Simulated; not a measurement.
# Pd: how the functional changes the phonons

Palladium (Pd) in the cubic space group Fm3̄m. Each set was computed at the lattice constants that its functional gives at zero pressure. Both runs share their settings: phonons by linear response on a 4 × 4 × 4 mesh of wavevectors (a plane-wave cutoff of 420 eV and 24 × 24 × 24 k-points).

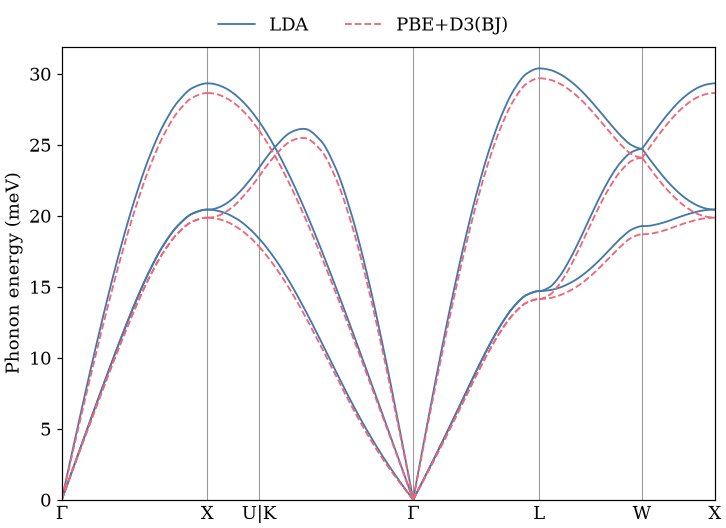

| functional | lattice constants | highest frequency on the path |
| --- | --- | --- |
| LDA | a = 3.839 Å | 30.4 meV |
| PBE+D3(BJ) | a = 3.890 Å | 29.7 meV |

LDA has the smaller cell and the higher top frequency, PBE+D3(BJ) the larger cell and the lower: 4.0 % more volume goes with a top frequency 2.3 % lower. At X the lowest branch lies at 20.4 meV (LDA) and 19.9 meV (PBE+D3(BJ)).

Measured cost of the runs behind these results (DFPT phonons, Pd, 1 atom, k-mesh 24×24×24, cutoff 420 eV, q-mesh 4×4×4), on shared hosts:

| level | hardware | wall time |
| --- | --- | --- |
| LDA | 4 threads of Arm Neoverse V2 | 4.5 min |
| PBE+D3(BJ) | 4 threads of Intel Xeon 6975P-C (Granite Rapids) | 3.8 min |
